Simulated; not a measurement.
# CaSiN: what a guessed cell relaxes into, part 2 of 3

Aim: relax a trial structure of CaSiN and see where it ends.

DFT PBE, scalar-relativistic, plane waves, PAW.

### Step 4. Coarse relaxation

File input.yaml:

```yaml
crystal:
  lattice:
    - [3.21716963, 0.0, 0.0]
    - [0.0, 3.21716963, 0.0]
    - [0.0, 0.0, 4.422848]
  atoms:
    - { symbol: Ca, position: [0.0, 0.0, 0.0] }
    - { symbol: Si, position: [0.0, 0.0, 0.5] }
    - { symbol: "N", position: [0.5, 0.5, 0.0] }
basis:
  ecutwfc: 420
kpoints:
  mp_grid: { grid: [6, 6, 4] }
hamiltonian:
  xc: pbe
scf:
  occupations: { method: gaussian, width: 0.1 }
  lower_state_search: "off"
output:
  forces: true
  stress: true
  eigenvalues: true
relax:
  adjacent_minimum: "off"
  f_tol: 0.04
  max_steps: 70
  cell: { stress_tol: 0.4 }
```

Run with:

```
$ dft run input.yaml --threads 1 --pin off --max-ram 2560MiB --backend cpu --events-out ev --progress --plain --runs-dir out
```

The log of the run:

```text
Warning: RAYON_NUM_THREADS=1 ignored (pool sized by the plan → 1); use --threads N
Engine: dft, x86_64-unknown-linux-gnu
Pseudopotentials: kind: paw
Pseudopotential: Ca, paw, valence charge 10, recommended cutoff 420 eV (normal), Ca.paw
Pseudopotential: Si, paw, valence charge 4, recommended cutoff 420 eV (normal), Si.paw
Pseudopotential: N, paw, valence charge 5, recommended cutoff 420 eV (normal), N.paw
Functional definition: PBE
  parameter kappa = 0.804
  parameter beta = 0.06672455060314922
  exchange = pbe_x(kappa = kappa, mu = beta*pi^2/3)
  correlation = pbe_c(beta = beta)
Crystal: 3 atoms, lattice volume = 45.777 Å³
Basis set: ecut = 420 eV, 887 PW (Γ), exchange–correlation on 48×48×60 points (8 copies of the dense FFT grid, shifted against one another)
Bands: 14, of which v1, the nominal top of the filled ones, is band 10 counted from 1 (9 counted from 0)
Symmetry: 16 space group operations
Space group: P4/mmm (ITA 123), of the structure as read, at distance tolerance 3.6e-5 Å
k-points: 30 of 144
Non-local potential: Ca, projectors of the file, l = 0: 3, l = 1: 2, l = 2: 2
Non-local potential: Si, projectors of the file, l = 0: 2, l = 1: 2, l = 2: 2
Non-local potential: N, projectors of the file, l = 0: 2, l = 1: 2, l = 2: 1
PAW form: soft (Blöchl's): semilocal exchange-correlation on the pseudo side does not see the compensation charge
PAW one-centre angular grid: Ca, 110 points (default); XC on 64 Gauss nodes
PAW one-centre angular grid: Si, 110 points (default); XC on 64 Gauss nodes
PAW one-centre angular grid: N, 110 points (default); XC on 64 Gauss nodes
Initial density: superposition of atomic densities (neutral atoms: chi_scale 0, normalization atom), corrected by the library's trained network
Initial wavefunctions: pseudopotential atomic-orbital guess
Functional: x = pbe(κ = 0.804, μ = 0.2195149727645171), c = pbe(β = 0.06672455060314922)
SCF iter   1: F=—  HF=-2831.155057 eV  |F-HF|=—  |Δ(HF+E_count)|=         —  Δρ=1.40e-2  dr2=8.38e-2  ethr=1.77e-3  ⟨swp⟩=8.0  Hψ=3105  notcnv=0
preconditioner: auto → none  [metal: Δε(μ)=0.096 eV  Ē_g=13.233 eV  σ=0.100 eV  W_gap=0.47  n_scr=6 (ndim 8)  ℏωp=22.6 eV  f_vac=0.000  D(μ)=1.02/eV (n_scr^D=6)  sad-step TF]
SCF iter   2: F=—  HF=-2831.137686 eV  |F-HF|=—  |Δ(HF+E_count)|=   1.74e-2  Δρ=7.31e-3  dr2=3.65e-2  ethr=4.41e-4  ⟨swp⟩=1.5  Hψ=677  notcnv=0  defer=1
SCF iter   3: F=—  HF=-2831.127489 eV  |F-HF|=—  |Δ(HF+E_count)|=   1.02e-2  Δρ=2.14e-3  dr2=2.20e-3  ethr=1.92e-4  ⟨swp⟩=2.0  Hψ=701  notcnv=0  defer=1
SCF iter   4: F=—  HF=-2831.126935 eV  |F-HF|=—  |Δ(HF+E_count)|=   5.55e-4  Δρ=2.98e-4  dr2=1.88e-5  ethr=1.16e-5  ⟨swp⟩=2.1  Hψ=550  notcnv=0  defer=1
SCF iter   5: F=—  HF=-2831.126956 eV  |F-HF|=—  |Δ(HF+E_count)|=   2.14e-5  Δρ=8.50e-5  dr2=2.72e-6  ethr=9.89e-8  ⟨swp⟩=2.6  Hψ=692  notcnv=0  defer=5
SCF iter   6: F=-2831.126956 eV  HF=-2831.126956 eV  |F-HF|=1.06e-8  |Δ(HF+E_count)|=   4.35e-8  Δρ=1.16e-5  dr2=3.67e-8  ethr=5.26e-10  ⟨swp⟩=5.2  Hψ=2270  notcnv=0
the search or the solves at the SCF's close seem to have found levels that the self-consistency loop had missed (the run counts 1). By its estimate they hold under 1e-12 electrons; where the run keeps them, the occupations were computed again with them
SCF 1 converged in 6 iterations: F = -2831.126956 eV  dr2 = 3.67e-8
relax step   1: F+E_penalty+E_count = -2831.12695601 eV  Δ(F+E_penalty+E_count) = +0.000e0 eV  max|allowed force component| = 1.936e-29 eV/Å  Δτ_max = 0.0000 Å  P = +26.724 GPa  Ω = 45.777 Å³  (6 SCF iters, dr2 threshold 1.00e-7 eV, accepted)
Crystal: 3 atoms, lattice volume = 48.319 Å³
Basis set: ecut = 420 eV, 943 PW (Γ), exchange–correlation on 48×48×60 points (8 copies of the dense FFT grid, shifted against one another)
Initial density: handed on by an earlier stage of this run
Initial wavefunctions: those handed on with the density
iter 1 solved again at ethr=6.45e-4 eV; its pass at ethr=3.10e-3 eV (dr2=1.22e-1 eV) is discarded
SCF iter   1: F=—  HF=-2832.019064 eV  |F-HF|=—  |Δ(HF+E_count)|=         —  Δρ=1.14e-2  dr2=1.22e-1  ethr=6.45e-4  ⟨swp⟩=1.0  Hψ=3179  notcnv=0
preconditioner: auto → none  [metal: Δε(μ)=0.020 eV  Ē_g=12.977 eV  σ=0.100 eV  W_gap=0.11  n_scr=6 (ndim 8)  ℏωp=22.0 eV  f_vac=0.000  D(μ)=3.61/eV (n_scr^D=36)]
SCF iter   2: F=—  HF=-2832.001491 eV  |F-HF|=—  |Δ(HF+E_count)|=   1.76e-2  Δρ=4.13e-3  dr2=7.29e-3  ethr=6.44e-4  ⟨swp⟩=2.5  Hψ=631  notcnv=0
SCF iter   3: F=—  HF=-2832.000597 eV  |F-HF|=—  |Δ(HF+E_count)|=   8.94e-4  Δρ=1.50e-3  dr2=1.19e-3  ethr=3.84e-5  ⟨swp⟩=2.4  Hψ=565  notcnv=0
SCF iter   4: F=—  HF=-2832.000598 eV  |F-HF|=—  |Δ(HF+E_count)|=   1.83e-6  Δρ=4.28e-4  dr2=5.68e-5  ethr=6.25e-6  ⟨swp⟩=1.0  Hψ=421  notcnv=0
SCF iter   5: F=—  HF=-2832.000605 eV  |F-HF|=—  |Δ(HF+E_count)|=   6.17e-6  Δρ=4.95e-5  dr2=6.92e-7  ethr=2.99e-7  ⟨swp⟩=2.6  Hψ=627  notcnv=0
SCF iter   6: F=-2832.000605 eV  HF=-2832.000605 eV  |F-HF|=2.45e-9  |Δ(HF+E_count)|=   8.47e-7  Δρ=6.97e-6  dr2=2.38e-8  ethr=1.58e-9  ⟨swp⟩=5.2  Hψ=2015  notcnv=0
SCF 2 converged in 6 iterations: F = -2832.000605 eV  dr2 = 2.38e-8
relax step   2: F+E_penalty+E_count = -2832.00060543 eV  Δ(F+E_penalty+E_count) = -8.736e-1 eV  max|allowed force component| = 3.201e-30 eV/Å  Δτ_max = 0.0000 Å  P = +19.759 GPa  Ω = 48.319 Å³  energy of the carried Pulay correction = -2.863e-3 eV  (6 SCF iters, dr2 threshold 3.00e-7 eV, accepted)
Crystal: 3 atoms, lattice volume = 50.993 Å³
Basis set: ecut = 420 eV, 1009 PW (Γ), exchange–correlation on 48×48×60 points (8 copies of the dense FFT grid, shifted against one another)
iter 1 solved again at ethr=9.43e-4 eV; its pass at ethr=3.10e-3 eV (dr2=1.79e-1 eV) is discarded
SCF iter   1: F=—  HF=-2832.658542 eV  |F-HF|=—  |Δ(HF+E_count)|=         —  Δρ=1.25e-2  dr2=1.79e-1  ethr=9.43e-4  ⟨swp⟩=1.0  Hψ=3199  notcnv=0
preconditioner: auto → none  [metal: Δε(μ)=0.015 eV  Ē_g=12.866 eV  σ=0.100 eV  W_gap=0.08  n_scr=6 (ndim 8)  ℏωp=21.4 eV  f_vac=0.000  D(μ)=4.32/eV (n_scr^D=50)]
SCF iter   2: F=—  HF=-2832.635662 eV  |F-HF|=—  |Δ(HF+E_count)|=   2.29e-2  Δρ=4.29e-3  dr2=8.14e-3  ethr=9.43e-4  ⟨swp⟩=2.4  Hψ=601  notcnv=0
SCF iter   3: F=—  HF=-2832.634403 eV  |F-HF|=—  |Δ(HF+E_count)|=   1.26e-3  Δρ=1.67e-3  dr2=2.09e-3  ethr=4.28e-5  ⟨swp⟩=2.3  Hψ=718  notcnv=0
SCF iter   4: F=—  HF=-2832.634337 eV  |F-HF|=—  |Δ(HF+E_count)|=   6.52e-5  Δρ=4.87e-4  dr2=8.40e-5  ethr=1.10e-5  ⟨swp⟩=1.0  Hψ=420  notcnv=0
SCF iter   5: F=—  HF=-2832.634367 eV  |F-HF|=—  |Δ(HF+E_count)|=   2.96e-5  Δρ=5.63e-5  dr2=8.46e-7  ethr=4.42e-7  ⟨swp⟩=2.5  Hψ=585  notcnv=0
SCF iter   6: F=-2832.634369 eV  HF=-2832.634369 eV  |F-HF|=7.96e-9  |Δ(HF+E_count)|=   1.54e-6  Δρ=1.01e-5  dr2=4.22e-8  ethr=1.58e-9  ⟨swp⟩=5.5  Hψ=2068  notcnv=0
SCF 3 converged in 6 iterations: F = -2832.634369 eV  dr2 = 4.22e-8
relax step   3: F+E_penalty+E_count = -2832.63436853 eV  Δ(F+E_penalty+E_count) = -6.338e-1 eV  max|allowed force component| = 5.465e-31 eV/Å  Δτ_max = 0.0000 Å  P = +13.752 GPa  Ω = 50.993 Å³  energy of the carried Pulay correction = -5.702e-3 eV  (6 SCF iters, dr2 threshold 3.00e-7 eV, accepted)
[... from here on, the SCF cycles and remarks between the steps are left out ...]
relax step   4: F+E_penalty+E_count = -2833.09021543 eV  Δ(F+E_penalty+E_count) = -4.558e-1 eV  max|allowed force component| = 1.052e-30 eV/Å  Δτ_max = 0.0000 Å  P = +9.556 GPa  Ω = 53.281 Å³  energy of the carried Pulay correction = -7.879e-3 eV  (6 SCF iters, dr2 threshold 3.00e-7 eV, accepted)
relax step   5: F+E_penalty+E_count = -2833.39676560 eV  Δ(F+E_penalty+E_count) = -3.066e-1 eV  max|allowed force component| = 1.013e-30 eV/Å  Δτ_max = 0.0000 Å  P = +5.968 GPa  Ω = 55.577 Å³  energy of the carried Pulay correction = -9.931e-3 eV  (6 SCF iters, dr2 threshold 3.00e-7 eV, accepted)
relax step   6: F+E_penalty+E_count = -2833.57368760 eV  Δ(F+E_penalty+E_count) = -1.769e-1 eV  max|allowed force component| = 4.388e-30 eV/Å  Δτ_max = 0.0000 Å  P = +3.288 GPa  Ω = 57.754 Å³  energy of the carried Pulay correction = -1.173e-2 eV  (6 SCF iters, dr2 threshold 3.00e-7 eV, accepted)
relax step   7: F+E_penalty+E_count = -2833.64074675 eV  Δ(F+E_penalty+E_count) = -6.706e-2 eV  max|allowed force component| = 1.577e-30 eV/Å  Δτ_max = 0.0000 Å  P = +0.453 GPa  Ω = 60.379 Å³  energy of the carried Pulay correction = -1.388e-2 eV  (7 SCF iters, dr2 threshold 3.00e-7 eV, accepted)
relax step   8: F+E_penalty+E_count = -2833.64254216 eV  Δ(F+E_penalty+E_count) = -1.795e-3 eV  max|allowed force component| = 8.669e-31 eV/Å  Δτ_max = 0.0000 Å  P = -0.111 GPa  Ω = 60.959 Å³  energy of the carried Pulay correction = -1.432e-2 eV  (6 SCF iters, dr2 threshold 3.00e-7 eV, accepted)
relax step   9: F+E_penalty+E_count = -2833.82141347 eV  Δ(F+E_penalty+E_count) = -1.789e-1 eV  max|allowed force component| = 1.118e-30 eV/Å  Δτ_max = 0.0000 Å  P = +2.269 GPa  Ω = 60.959 Å³  stress off target by 5.68e0 GPa  SCF on the basis re-selected at this cell (its energy is not comparable with the rows above)  (7 SCF iters)
relax step  10: F+E_penalty+E_count = -2833.87914204 eV  Δ(F+E_penalty+E_count) = -5.773e-2 eV  max|allowed force component| = 2.642e-30 eV/Å  Δτ_max = 0.0000 Å  P = +0.766 GPa  Ω = 63.508 Å³  energy of the carried Pulay correction = -2.482e-3 eV  (7 SCF iters, dr2 threshold 3.00e-7 eV, accepted)
relax step  11: F+E_penalty+E_count = -2833.90267758 eV  Δ(F+E_penalty+E_count) = -2.354e-2 eV  max|allowed force component| = 1.514e-30 eV/Å  Δτ_max = 0.0000 Å  P = +0.144 GPa  Ω = 65.455 Å³  energy of the carried Pulay correction = -4.866e-3 eV  (7 SCF iters, dr2 threshold 3.00e-7 eV, accepted)
relax step  12: F+E_penalty+E_count = -2833.90596722 eV  Δ(F+E_penalty+E_count) = -3.290e-3 eV  max|allowed force component| = 2.597e-30 eV/Å  Δτ_max = 0.0000 Å  P = +0.071 GPa  Ω = 66.472 Å³  energy of the carried Pulay correction = -6.293e-3 eV  (6 SCF iters, dr2 threshold 3.00e-7 eV, accepted)
relax step  13: F+E_penalty+E_count = -2833.91760960 eV  Δ(F+E_penalty+E_count) = -1.164e-2 eV  max|allowed force component| = 1.087e-30 eV/Å  Δτ_max = 0.0000 Å  P = +0.157 GPa  Ω = 66.472 Å³  stress off target by 4.38e-1 GPa  SCF on the basis re-selected at this cell (its energy is not comparable with the rows above)  (6 SCF iters)
relax step  14: F+E_penalty+E_count = -2833.91829249 eV  Δ(F+E_penalty+E_count) = -6.829e-4 eV  max|allowed force component| = 1.579e-30 eV/Å  Δτ_max = 0.0000 Å  P = +0.033 GPa  Ω = 67.115 Å³  energy of the carried Pulay correction = -5.157e-4 eV  (6 SCF iters, dr2 threshold 3.00e-7 eV, accepted)
iter 1 solved again at ethr=8.01e-7 eV; its pass at ethr=3.10e-3 eV (dr2=1.52e-4 eV) is discarded
SCF iter   1: F=—  HF=-2833.918804 eV  |F-HF|=—  |Δ(HF+E_count)|=         —  Δρ=3.42e-5  dr2=2.10e-7  ethr=8.01e-7  ⟨swp⟩=2.8  Hψ=3791  notcnv=0
eigensolver tolerance schedule: the retry pair's looser diagonalisation over-reported the residual by 722.65 of it (diagonalisation noise at 0.23 of the residual, at the tolerance the schedule requests for it); recorded, not acted on — ethr = c·dr2/N_el stays at c = 1.0e-1
preconditioner: auto → Kerker (q_TF=auto, 2.211 Å⁻¹)  [metal: Δε(μ)=0.024 eV  Ē_g=7.198 eV  σ=0.100 eV  W_gap=0.13  n_scr=16 (ndim 8)  ℏωp=15.0 eV  f_vac=0.000  D(μ)=3.26/eV (n_scr^D=38)]
SCF iter   2: F=—  HF=-2833.918821 eV  |F-HF|=—  |Δ(HF+E_count)|=   1.71e-5  Δρ=1.71e-5  dr2=4.19e-8  ethr=1.11e-9  ⟨swp⟩=2.0  Hψ=716  notcnv=0
SCF iter   3: F=—  HF=-2833.918822 eV  |F-HF|=—  |Δ(HF+E_count)|=   4.26e-7  Δρ=2.40e-6  dr2=3.85e-9  ethr=2.21e-10  ⟨swp⟩=2.0  Hψ=586  notcnv=0
iter 4 did not close the SCF: its close was put off for the readings that it lacked (scf_convergence_deferred on its scf_iter line)
SCF iter   4: F=-2833.918822 eV  HF=-2833.918822 eV  |F-HF|=2.96e-10  |Δ(HF+E_count)|=   4.13e-9  Δρ=8.49e-7  dr2=7.04e-10  ethr=2.03e-11  ⟨swp⟩=2.3  Hψ=554  notcnv=0
iter 5 did not close the SCF: its close was put off for the readings that it lacked (scf_convergence_deferred on its scf_iter line)
SCF iter   5: F=-2833.918822 eV  HF=-2833.918822 eV  |F-HF|=2.73e-11  |Δ(HF+E_count)|=  3.77e-10  Δρ=2.61e-7  dr2=6.85e-11  ethr=3.70e-12  ⟨swp⟩=2.0  Hψ=501  notcnv=0
SCF iter   6: F=-2833.918822 eV  HF=-2833.918822 eV  |F-HF|=1.82e-12  |Δ(HF+E_count)|=  4.00e-11  Δρ=6.09e-8  dr2=5.50e-12  ethr=1.00e-12  ⟨swp⟩=2.1  Hψ=1191  notcnv=0
SCF 15 converged in 6 iterations: F = -2833.918822 eV  dr2 = 5.50e-12
relax step  15: F+E_penalty+E_count = -2833.91882173 eV  Δ(F+E_penalty+E_count) = -5.292e-4 eV  max|allowed force component| = 1.498e-30 eV/Å  Δτ_max = 0.0000 Å  P = +0.034 GPa  Ω = 67.115 Å³  stress off target by 1.22e-1 GPa  SCF on the basis re-selected at this cell (its energy is not comparable with the rows above)  (6 SCF iters)
basis re-selected at this cell: Δ(F+E_penalty+E_count) = -5.292e-4 eV, ΔP = +0.001 GPa vs the last step (what re-selecting the basis moved, of the pressure what is left beyond the Pulay correction that the steps carried, after the strain that the cell walked since its last selection, with what the two solves' SCF thresholds leave and, on support functions, any second-order correction that the steps lacked; it is no measure of the basis error at this ecutwfc). This SCF's stress stands 1.22e-1 GPa from its target on what of the cell is left free (relax.cell.stress_tol is 4.00e-1 GPa) and its largest allowed force component is 1.50e-30 eV/Å (relax.f_tol is 4.00e-2 eV/Å): within both
SCF converged after 6 iterations
Free energy (F): -2833.918822 eV
Harris-Foulkes:  -2833.918822 eV  (|F-HF|=1.82e-12)
Internal energy: -2833.902540 eV  (E = F + TS)
E sigma→0 (E₀):  -2833.910681 eV
Entropy (-TS):   -0.016282 eV (-5.427 meV/atom)
Fermi energy:    4.233099 eV
--- Per-component energies (eV) ---
  E_band       = -154.030461
  E_kinetic    = 441.682995
  E_local      = -1490.002226  (includes V_loc(G=0)·N_el)
  E_nonlocal   = 136.325054
  E_hartree    = 565.982176
  E_xc         = -249.186407
  E_vxc        = -289.659083  (∫ρ·V_xc dr)
  E_paw        = -1496.661758  (= ΣΔE_a)
  E_vpaw       = -84.341710  (= ΣTr[D̂ρ^β])
  E_aug_tail   = 0.000089  (compensation charges beyond the density's cutoff)
  E_ewald      = -742.042462
  E_smearing   = -0.016282  (= −TS)
  E_closure    = 0.000000  (closes the sum)
  Σ components = -2833.918822   (vs F -2833.918822, Δ=0.00e0)
--- Forces (eV/Å), atoms counted from 1 ---
  atom   1  Ca     0.00000000    -0.00000000     0.00000000
  atom   2  Si    -0.00000000    -0.00000000     0.00000000
  atom   3  N      0.00000000     0.00000000     0.00000000
  max |Σ_I F_I| component: 2.61e-30 eV/Å
--- Stress (GPa, compression-positive) ---
       -0.009632       0.000000      -0.000000
        0.000000      -0.009632       0.000000
       -0.000000       0.000000       0.121758
  P = ⅓ Tr σ = 0.0342 GPa (0.342 kbar)
--- Band table (eV; the first three rows and the last of 30) ---
  k-point 0: bands = ["-33.8676", "-15.1656", "-14.6928", "-14.6928", "-7.8048", "-3.8580", "1.9911", "4.9102", "4.9102", "5.1196", "8.1748", "8.1991", "8.4232", "8.4232"]
  k-point 1: bands = ["-33.8676", "-15.1666", "-14.6928", "-14.6928", "-7.7994", "-3.8578", "2.1934", "4.3424", "4.9130", "4.9130", "8.1913", "8.3578", "8.3578", "9.4256"]
  k-point 2: bands = ["-33.8676", "-15.1675", "-14.6928", "-14.6928", "-7.7941", "-3.8576", "2.5367", "3.6068", "4.9152", "4.9152", "8.2083", "8.2971", "8.2971", "11.3305"]
  k-point 29: bands = ["-33.7446", "-15.1805", "-15.1805", "-15.0383", "-7.4862", "-0.1381", "3.3766", "3.3766", "3.9338", "3.9338", "4.2068", "5.3786", "8.9773", "9.3677"]
--- Relaxed structure (12 steps of the walk, 12 accepted, 3 SCFs on fresh bases) ---
  F+E_penalty+E_count = -2833.91882173 eV   max|allowed force component| = 1.498e-30 eV/Å   (the final SCF, on the basis selected at the relaxed cell)
  cell:  # Å, volume = 67.1152 Å³
    - [3.2284494311666445, -2.814607450717787e-34, 7.177242525284219e-33]
    - [-2.1650826543982975e-35, 3.2284494311666445, 1.2205653464170402e-33]
    - [7.485835943050316e-33, 1.6779889226014836e-33, 6.439216286608131]
  atoms:
    - { symbol: Ca, position: [1.7857534938447814e-34, -6.904492914798059e-35, -1.527690196119448e-35] }
    - { symbol: Si, position: [-1.0877895223007128e-34, -4.360706726431996e-35, 0.5] }
    - { symbol: N, position: [0.5, 0.5, 1.9654260612914625e-35] }
```

Wall time 17 s (1 thread of Intel Xeon Platinum 8488C (Sapphire Rapids), shared host); peak memory 0.41 GiB.

Step by step:

| step | energy from step 1 (eV/cell) | largest force component (eV/Å) | pressure (GPa) | volume (Å³) |
| --- | --- | --- | --- | --- |
| 1 | 0.0000 | 0.0000 | 26.72 | 45.78 |
| 2 | -0.8736 | 0.0000 | 19.76 | 48.32 |
| 3 | -1.5074 | 0.0000 | 13.75 | 50.99 |
| 4 | -1.9633 | 0.0000 | 9.56 | 53.28 |
| 5 | -2.2698 | 0.0000 | 5.97 | 55.58 |
| 6 | -2.4467 | 0.0000 | 3.29 | 57.75 |
| 7 | -2.5138 | 0.0000 | 0.45 | 60.38 |
| 8 | -2.5156 | 0.0000 | -0.11 | 60.96 |
| 9 | -2.6945 | 0.0000 | 2.27 | 60.96 |
| 10 | -2.7522 | 0.0000 | 0.77 | 63.51 |
| 11 | -2.7757 | 0.0000 | 0.14 | 65.45 |
| 12 | -2.7790 | 0.0000 | 0.07 | 66.47 |
| 13 | -2.7907 | 0.0000 | 0.16 | 66.47 |
| 14 | -2.7913 | 0.0000 | 0.03 | 67.12 |
| 15 | -2.7919 | 0.0000 | 0.03 | 67.12 |

Step 1 is the start. Steps 9, 13, 15 each repeat the geometry before them on a plane-wave basis chosen anew, so the energy can jump there without any move.

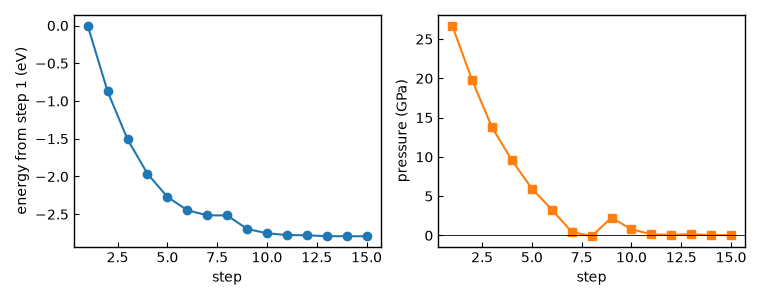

Energy and pressure along the relaxation.

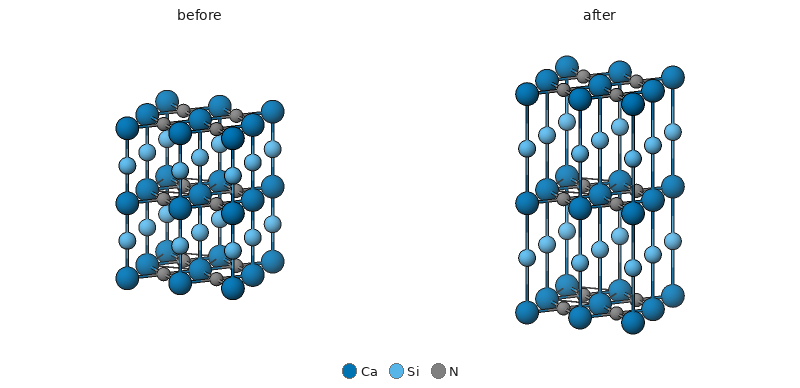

Before and after, at one scale.

|  | before | after | change |
| --- | --- | --- | --- |
| a (Å) | 3.217 | 3.228 | +0.4 % |
| b (Å) | 3.217 | 3.228 | +0.4 % |
| c (Å) | 4.423 | 6.439 | +45.6 % |
| volume (Å³/atom) | 15.26 | 22.37 | +46.6 % |
| shortest distance (Å) | 2.211 | 2.283 | +3.2 % |
| space group (0.01 Å) | P4/mmm | P4/mmm | same |

The run keeps the 16 symmetry operations of the start, so it could not have lowered the symmetry.

### Step 5. Spin check on a coarse mesh

File input.yaml:

```yaml
crystal:
  lattice:
    - [3.2284494312, 0.0, 0.0]
    - [0.0, 3.2284494312, 0.0]
    - [0.0, 0.0, 6.4392162866]
  atoms:
    - { symbol: Ca, position: [0.0, 0.0, 0.0] }
    - { symbol: Si, position: [0.0, 0.0, 0.5] }
    - { symbol: "N", position: [0.5, 0.5, 0.0], spin: 1.0 }
basis:
  ecutwfc: 420
kpoints:
  mp_grid: { grid: [6, 6, 4] }
hamiltonian:
  xc: pbe
scf:
  occupations: { method: gaussian, width: 0.1 }
  lower_state_search: "off"
output:
  forces: true
  stress: true
  eigenvalues: true
  populations: true
magnetization:
  spin_polarized: true
```

Run with:

```
$ dft run input.yaml --threads 1 --pin off --max-ram 2560MiB --backend cpu --events-out ev --progress --plain --runs-dir out
```

The log of the run, cut to the lines that bear on the results:

```text
[...]
SCF converged after 19 iterations
Magnetization: 0.9219 μB (9.9610 up, 9.0390 down)
Absolute magnetization: 1.0872 μB (∫|ρ↑−ρ↓|, with the PAW one-centre terms)
Spin contamination: 0.0865 ħ² per cell (⟨S²⟩ above its minimum at these occupations)
Per-site moments (μB) at R_I (Å): [(0.020837147494630903, 0.9416791252767411), (-0.01606453842670434, 1.32808835911125), (0.7834266933739696, 0.9416791252767411)]
[...]
  P = ⅓ Tr σ = 0.3705 GPa (3.705 kbar)
--- Band table (eV; the first three rows and the last of 60) ---
  k-point 0 ↑: bands = ["-34.0020", "-15.2753", "-14.8353", "-14.8353", "-8.4629", "-3.7395", "1.7931", "4.2950", "4.2950", "4.7520", "8.0219", "8.1964", "8.5393", "8.5393"]
[...]
--- Löwdin populations: 3 sites ---
  site symbol       q [e]    m [muB]
     0     Ca      8.3338    -0.0006
     1     Si      4.1243    -0.0722
     2      N      6.1945     0.9995
  spilling = 0.018284 (of n_electrons = 19.000000)
```

It took 4.4 s on 1 thread of Intel Xeon Platinum 8488C (Sapphire Rapids), shared host; peak memory 0.38 GiB.

Per atom:

```csv
atom,moment in the atom's sphere (μB),Löwdin electrons
Ca1,0.02,8.33
Si2,-0.02,4.12
N3,0.78,6.19
```

The Löwdin counts miss 0.35 of the 19 electrons, which the atomic orbitals do not span, so they are no charges.

The same cell is solved with trial moments on N. The largest site moment that stays is 0.78 μB and the cell's total 0.92 μB. The workflow keeps spin only above 0.25 μB on a site, so spin is kept from here on.

(Continued in part 3 of 3.)
